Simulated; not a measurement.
Run report: LiGa4O6 (charge +1), single-point calculation

The run: single-point calculation of LiGa4O6 (defect cell, 11 atoms in the cell, total charge +1). Method and program: DFT PBE, scalar-relativistic, plane waves, PAW, PAW set soft_1, no spin polarisation.

The structure derives from an entry of the Crystallography Open Database. Figures and captions count atoms from 1; the log counts them from 0 in places.

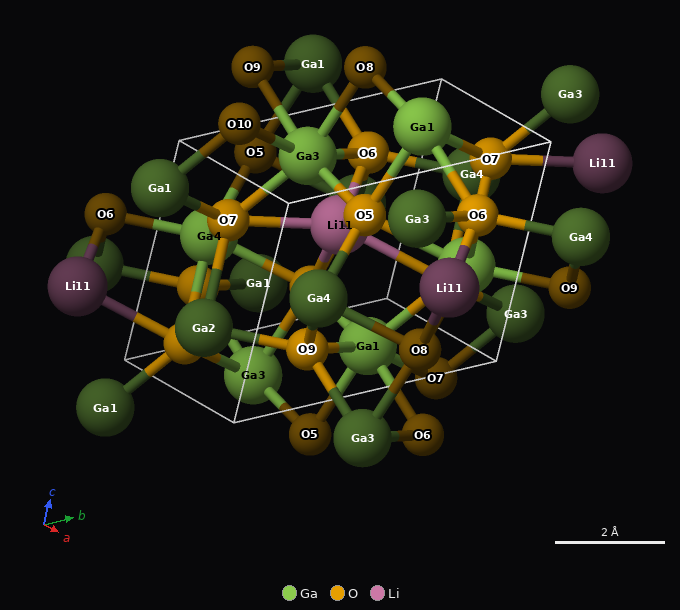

The structure as given in the input (ball-and-stick view of the reduced cell, seen slightly off an axis; neighbours outside the cell are drawn fainter; atoms are numbered from 1 in the order of the input).

Summary:

| quantity | value |
| --- | --- |
| outcome | converged |
| electrons treated | 90 |
| free energy | −18753.8030 eV |
| Fermi energy | 10.378 eV |
| gap on the k-point mesh | 2.55 eV |
| pressure | 18.59 GPa |
| largest force (length of the vector) | 10.797 eV/Å |
| hardware | 4 threads of Arm Neoverse N1, 98 GiB of memory available, shared host |
| wall time | 52 s (CPU time 3.4 min) |
| peak memory | 0.74 GiB |

Input file:
```yaml
crystal:
  lattice:
    - [2.528958703, 1.460094988, 4.5415561625]
    - [-2.528958703, 1.460094988, 4.5415561625]
    - [0.0, -2.9201899759, 4.5415561625]
  atoms:
    - { symbol: Ga, position: [0.3558617343, 0.3558617343, 0.3558617343] }
    - { symbol: Ga, position: [0.1441382657, 0.1441382657, 0.1441382657] }
    - { symbol: Ga, position: [0.6441382657, 0.6441382657, 0.6441382657] }
    - { symbol: Ga, position: [0.8558617343, 0.8558617343, 0.8558617343] }
    - { symbol: O, position: [0.5531099424, 0.9468900576, 0.25] }
    - { symbol: O, position: [0.25, 0.5531099424, 0.9468900576] }
    - { symbol: O, position: [0.9468900576, 0.25, 0.5531099424] }
    - { symbol: O, position: [0.4468900576, 0.0531099424, 0.75] }
    - { symbol: O, position: [0.75, 0.4468900576, 0.0531099424] }
    - { symbol: O, position: [0.0531099424, 0.75, 0.4468900576] }
    - { symbol: Li, position: [-0.5265861599, 1.5265237825, 0.5864224083] }
total_charge: 1
basis:
  ecutwfc: 420
kpoints:
  mp_grid: { grid: [6, 6, 6] }
hamiltonian:
  xc: pbe
  pseudopotentials: { kind: paw, paw: { folder: soft_1 } }
scf:
  occupations: { method: gaussian, width: 0.05 }
output:
  forces: true
  stress: true
  eigenvalues: true
  write_density: true
  write_potential: true
  elf: true
  volumetric_format: npy
```

Launch command:
```bash
dft run input.yaml --threads 4 --pin off --max-ram 8192MiB --backend cpu --events-out ev --progress --plain --runs-dir out
```

Log:
```
Engine: dft, aarch64-unknown-linux-gnu
Pseudopotentials: kind: paw
Pseudopotential: Ga, paw, valence charge 13, recommended cutoff 420 eV (normal), [file]
Pseudopotential: O, paw, valence charge 6, recommended cutoff 420 eV (normal), [file]
Pseudopotential: Li, paw, valence charge 3, recommended cutoff 420 eV (normal), [file]
Functional definition: PBE
  parameter kappa = 0.804
  parameter beta = 0.06672455060314922
  exchange = pbe_x(kappa = kappa, mu = beta*pi^2/3)
  correlation = pbe_c(beta = beta)
Crystal: 11 atoms, lattice volume = 100.619 Å³
Basis set: ecut = 420 eV, 1929 PW (Γ), exchange–correlation on 80×80×80 points (8 copies of the dense FFT grid, shifted against one another)
Bands: 56, of which v1, the nominal top of the filled ones, is band 45 counted from 1 (44 counted from 0)
Symmetry: 1 space group operations
Space group: P1 (ITA 1), of the structure as read, at distance tolerance 4.7e-5 Å
k-points: 112 of 216 (time reversal used)
Non-local potential: Ga, projectors of the file, l = 0: 2, l = 1: 2, l = 2: 3, l = 3: 1
Non-local potential: O, projectors of the file, l = 0: 2, l = 1: 2, l = 2: 1
Non-local potential: Li, projectors of the file, l = 0: 3, l = 1: 2, l = 2: 1
PAW form: soft (Blöchl's): semilocal exchange-correlation on the pseudo side does not see the compensation charge
PAW one-centre angular grid: Ga, 590 points (default); XC on 64 Gauss nodes
PAW one-centre angular grid: O, 110 points (default); XC on 64 Gauss nodes
PAW one-centre angular grid: Li, 110 points (default); XC on 96 Gauss nodes
Initial density: superposition of atomic densities (chi_scale 0.1, normalization cell, long waves kept (reshape's long-wave potential 0.02 eV rms))
Initial wavefunctions: pseudopotential atomic-orbital guess
Functional: x = pbe(κ = 0.804, μ = 0.2195149727645171), c = pbe(β = 0.06672455060314922)
SCF iter   1: F=—  HF=-18759.958928 eV  |F-HF|=—  |Δ(HF+E_count)|=         —  Δρ=1.68e-1  dr2=1.32e1  ethr=3.10e-3  ⟨swp⟩=5.7  Hψ=22797  notcnv=0  defer=50
preconditioner: auto → Resta (q_TF=auto, 2.678 Å⁻¹)  ε∞=4.1  [insulator: Δε(μ)=2.699 eV  Ē_g=19.702 eV  σ=0.050 eV  W_gap=1.00  n_scr=26 (ndim 8)  ℏωp=34.7 eV  f_vac=0.000  D(μ)=0.00/eV (n_scr^D=0)  ε∞_Penn≈4.1]
SCF iter   2: F=—  HF=-18755.336079 eV  |F-HF|=—  |Δ(HF+E_count)|=    4.62e0  Δρ=7.39e-2  dr2=3.02e0  ethr=3.10e-3  ⟨swp⟩=2.0  Hψ=12309  notcnv=0  defer=655
SCF iter   3: F=—  HF=-18753.956456 eV  |F-HF|=—  |Δ(HF+E_count)|=    1.38e0  Δρ=2.21e-2  dr2=3.33e-1  ethr=3.10e-3  ⟨swp⟩=2.0  Hψ=10453  notcnv=0  defer=655
SCF iter   4: F=—  HF=-18753.771228 eV  |F-HF|=—  |Δ(HF+E_count)|=   1.85e-1  Δρ=6.72e-3  dr2=3.22e-2  ethr=3.70e-4  ⟨swp⟩=2.1  Hψ=11692  notcnv=0  defer=685
SCF iter   5: F=—  HF=-18753.802085 eV  |F-HF|=—  |Δ(HF+E_count)|=   3.09e-2  Δρ=1.50e-3  dr2=1.89e-3  ethr=3.58e-5  ⟨swp⟩=2.0  Hψ=10864  notcnv=0  defer=683
SCF iter   6: F=—  HF=-18753.802733 eV  |F-HF|=—  |Δ(HF+E_count)|=   6.48e-4  Δρ=3.77e-4  dr2=1.69e-4  ethr=2.10e-6  ⟨swp⟩=2.0  Hψ=9793  notcnv=0  defer=683
SCF iter   7: F=—  HF=-18753.802998 eV  |F-HF|=—  |Δ(HF+E_count)|=   2.65e-4  Δρ=1.59e-4  dr2=1.79e-5  ethr=1.88e-7  ⟨swp⟩=2.0  Hψ=10589  notcnv=0  defer=683
SCF iter   8: F=—  HF=-18753.802986 eV  |F-HF|=—  |Δ(HF+E_count)|=   1.18e-5  Δρ=5.87e-5  dr2=3.33e-6  ethr=1.99e-8  ⟨swp⟩=2.0  Hψ=10538  notcnv=0  defer=683
SCF iter   9: F=—  HF=-18753.802988 eV  |F-HF|=—  |Δ(HF+E_count)|=   1.29e-6  Δρ=2.09e-5  dr2=4.98e-7  ethr=3.70e-9  ⟨swp⟩=2.0  Hψ=9835  notcnv=0  defer=683
SCF iter  10: F=-18753.802988 eV  HF=-18753.802988 eV  |F-HF|=2.74e-8  |Δ(HF+E_count)|=   6.33e-7  Δρ=4.27e-6  dr2=2.27e-8  ethr=1.11e-10  ⟨swp⟩=15.5  Hψ=49204  notcnv=0
SCF 1 converged in 10 iterations: F = -18753.802988 eV  dr2 = 2.27e-8
  greatest PAW one-centre occupation: 1.000 electrons in one spin orbital (limit 2), on the Li atom at site 10 (counted from 0), in its partial waves of l = 0
```

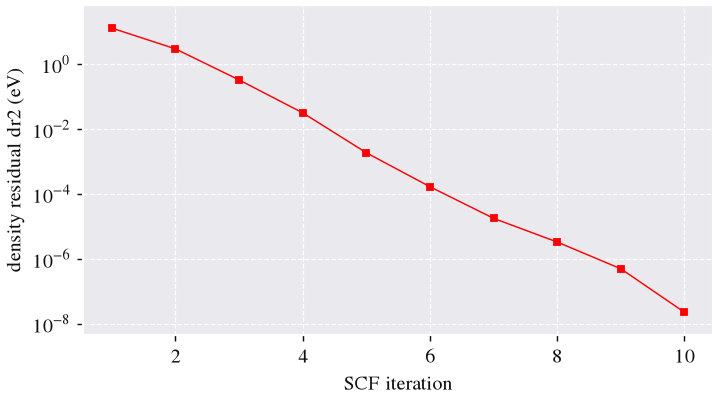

Convergence of the self-consistent field: density residual dr2 against the SCF iteration. The residual falls at every step.

```
SCF converged after 10 iterations
Free energy (F): -18753.802988 eV
Harris-Foulkes:  -18753.802988 eV  (|F-HF|=2.74e-8)
Internal energy: -18753.802988 eV  (E = F + TS)
E sigma→0 (E₀):  -18753.802988 eV
Fermi energy:    10.377919 eV
--- Per-component energies (eV) ---
  E_band       = -63.048620
  E_kinetic    = 1472.455035
  E_local      = -6434.873227  (includes V_loc(G=0)·N_el)
  E_nonlocal   = -52.069528
  E_hartree    = 3848.188959
  E_xc         = -679.292664
  E_vxc        = -769.365512  (∫ρ·V_xc dr)
  E_paw        = -9006.617323  (= ΣΔE_a)
  E_vpaw       = -1975.579089  (= ΣTr[D̂ρ^β])
  E_aug_tail   = 0.003960  (compensation charges beyond the density's cutoff)
  E_ewald      = -7901.598199
  E_smearing   = -0.000000  (= −TS)
  E_closure    = -0.000000  (closes the sum)
  E_deformation_potential = 19.514538  (in the stress; not in F)
  Σ components = -18753.802988   (vs F -18753.802988, Δ=0.00e0)
--- Forces (eV/Å), atoms counted from 1 ---
  atom   1  Ga     0.13591510     0.13824507    -1.18239235
  atom   2  Ga    -0.10848793    -0.37396205    -0.72238777
  atom   3  Ga     0.93596259     1.59138755    10.63777616
  atom   4  Ga    -0.28203887    -0.31378650    -0.23749403
  atom   5  O      0.27819836    -0.73242030    -0.17223593
  atom   6  O     -0.27068072    -0.54378280     0.60748689
  atom   7  O     -0.74925520    -0.15413622    -0.24203399
  atom   8  O     -0.32584409     0.31801412     0.44572693
  atom   9  O     -0.17815178    -0.16582437     0.21356530
  atom  10  O      0.48503231    -0.04661441     0.43085660
  atom  11  Li     0.07935945     0.28289755    -9.77888420
  max |Σ_I F_I| component: 1.76e-5 eV/Å
--- Stress (GPa, compression-positive) ---
        7.936612       1.892203       0.807285
        1.892208      10.825628       1.711330
        0.807280       1.711328      37.014968
  P = ⅓ Tr σ = 18.5924 GPa (185.924 kbar)
--- Band table (eV; the first three rows and the last of 112) ---
  k-point 0: bands = ["-35.8300", "-9.5335", "-8.0886", "-7.8222", "-7.6771", "-7.5708", "-7.4456", "-4.1558", "-4.0585", "-4.0213", "-3.7941", "-3.7722", "-3.2595", "-3.2429", "-3.1351", "-3.1190", "-3.1033", "-3.1022", "-3.0114", "-3.0076", "-2.9595", "-2.9495", "-2.8958", "-2.8124", "-2.8030", "-2.3059", "-2.2987", "2.1094", "2.8083", "4.0559", "4.0950", "5.0846", "5.1818", "5.4871", "5.5236", "6.0994", "8.0541", "8.1238", "8.3055", "8.5205", "8.6313", "8.7125", "8.8466", "8.9439", "8.9709", "11.6549", "15.0293", "15.5685", "17.8175", "18.9401", "19.0501", "19.0821", "19.4669", "19.7116", "20.2358", "21.0170"]
  k-point 1: bands = ["-35.8300", "-9.4270", "-8.1238", "-7.8582", "-7.6964", "-7.5964", "-7.4791", "-4.1602", "-4.0560", "-4.0126", "-3.7945", "-3.7648", "-3.2497", "-3.2336", "-3.1456", "-3.1109", "-3.0990", "-3.0799", "-3.0245", "-3.0133", "-2.9623", "-2.9499", "-2.8881", "-2.8306", "-2.8017", "-2.3935", "-2.3315", "2.2601", "2.7590", "3.6618", "4.5298", "4.7822", "5.4899", "5.7524", "6.1551", "6.4731", "7.3509", "7.8831", "8.0194", "8.3196", "8.5224", "8.6076", "8.6818", "8.8724", "9.0464", "12.4615", "15.1948", "15.6537", "17.4230", "18.0123", "18.6836", "19.4725", "19.9765", "20.2935", "20.4827", "20.9054"]
  k-point 2: bands = ["-35.8300", "-9.1337", "-8.3086", "-7.9356", "-7.7225", "-7.6381", "-7.5305", "-4.1662", "-4.0506", "-3.9999", "-3.7999", "-3.7487", "-3.2331", "-3.1979", "-3.1443", "-3.1133", "-3.0911", "-3.0611", "-3.0479", "-3.0129", "-2.9827", "-2.9437", "-2.8929", "-2.8236", "-2.7833", "-2.5542", "-2.4362", "2.5230", "3.0517", "3.1803", "4.5995", "5.3359", "5.8969", "6.0219", "6.5370", "6.8186", "7.1151", "7.3178", "7.5582", "8.0495", "8.2270", "8.3660", "8.4909", "8.8255", "9.0578", "13.8702", "15.1320", "15.7661", "16.5480", "17.5914", "18.4223", "19.4168", "20.0947", "20.3641", "20.7956", "20.9423"]
  k-point 111: bands = ["-35.8300", "-8.8948", "-8.5653", "-8.0503", "-7.8176", "-7.5800", "-7.4656", "-4.1697", "-4.0574", "-4.0125", "-3.7878", "-3.7596", "-3.2280", "-3.2119", "-3.1996", "-3.1108", "-3.1001", "-3.0325", "-3.0192", "-3.0128", "-2.9346", "-2.9289", "-2.8681", "-2.7729", "-2.7464", "-2.5352", "-2.5139", "3.0812", "3.2390", "4.6443", "4.9392", "5.0697", "5.1661", "5.4409", "5.5060", "6.4700", "6.8559", "7.4706", "7.5776", "7.7257", "7.7905", "8.4648", "8.5768", "8.9283", "8.9755", "14.1714", "14.6222", "16.4532", "16.7972", "18.5884", "18.7609", "19.5385", "19.9919", "20.3572", "20.5167", "20.7434"]
```

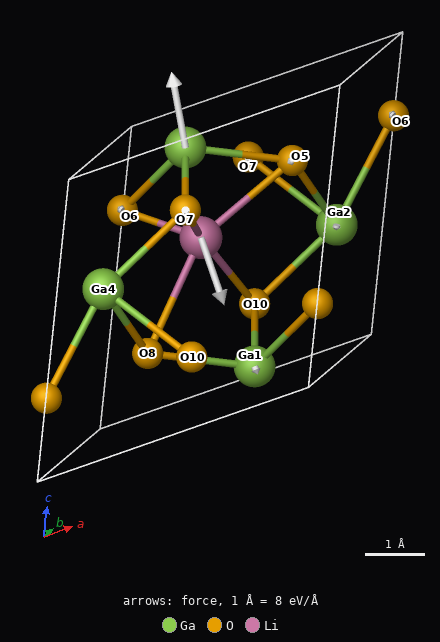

Forces on the atoms as white arrows (ball-and-stick view of the reduced cell, seen slightly off an axis; atoms are numbered from 1 in the order of the input); the smallest are left out. The largest act on Ga3 (10.80 eV/Å); Li11 (9.78 eV/Å). The geometry is not a stationary point of this energy.

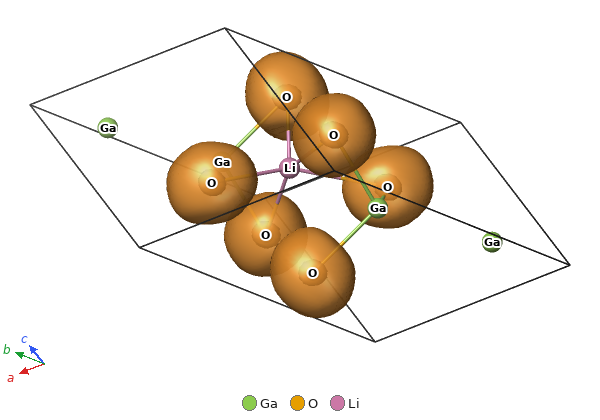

Isosurface of the electron localisation function at 0.6 (orange), seen at an oblique angle. Core shells and regions of very low density are left out. Sticks mark near contacts. The outline is the calculation cell. Profiles from the grid: Li–O (1.66 Å): the ELF is about 0.65 at the midpoint. Ga–O (1.95 Å): the ELF is about 0.35 at the midpoint. The fields are those of the smooth PAW valence density.

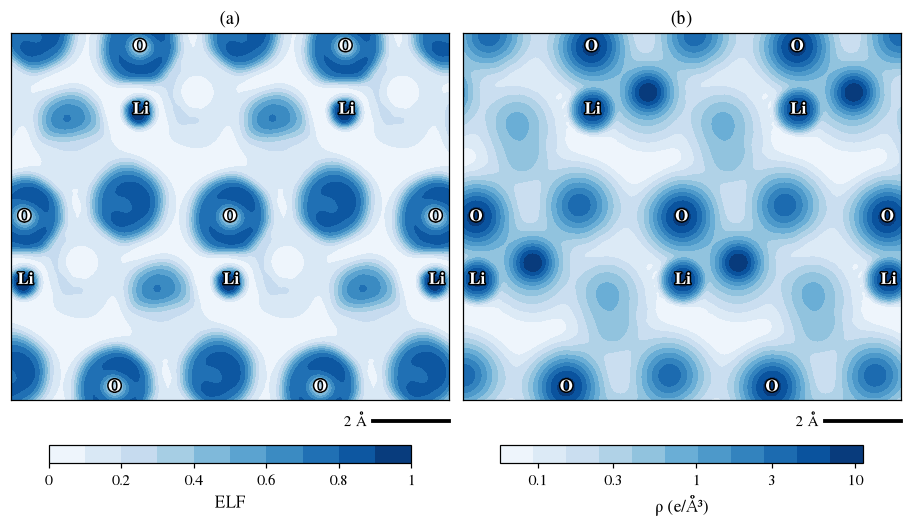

(a) ELF; (b) valence pseudo-density on the (010) plane of the calculation cell. Atoms in the plane: O and Li. Li–O (1.66 Å): the density is about 0.79 e/Å³ at the midpoint; the ELF is about 0.65 at the midpoint. Away from the nuclei the density in this plane falls to 0.06 e/Å³ at its lowest. The strong features right at Li lie inside the PAW spheres (semicore, d or f shells) and say nothing about bonding.

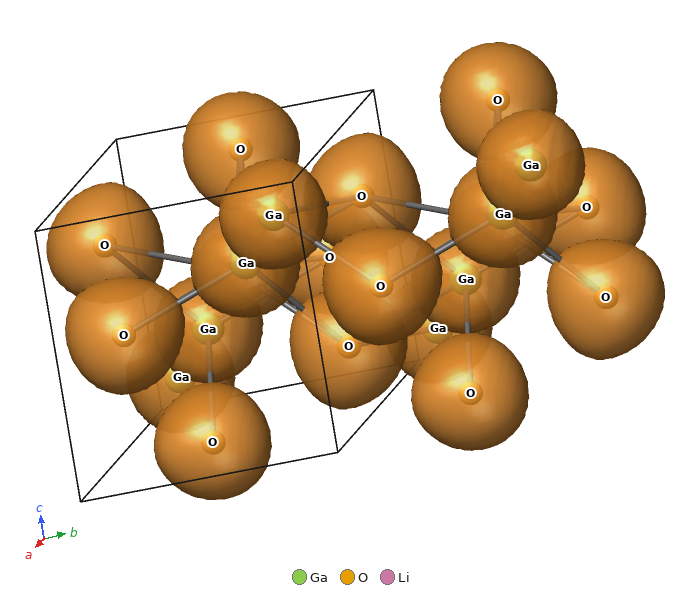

Isosurface of the valence electron density at 0.8 e/Å³ (orange), seen slightly off an axis. Sticks mark near contacts. The outline is the calculation cell. At this value the density breaks into separate islands; it holds about 75 % of the electrons treated as valence (semicore included). It is pinched off along the Li–O (1.66 Å), Ga–O (1.95 Å) and Ga–O (2.10 Å) contacts. On the grid the lowest density along these lines, outside the cores, is 0.63 e/Å³ (Li–O, 1.66 Å), 0.62 e/Å³ (Ga–O, 1.95 Å) and 0.44 e/Å³ (Ga–O, 2.10 Å).
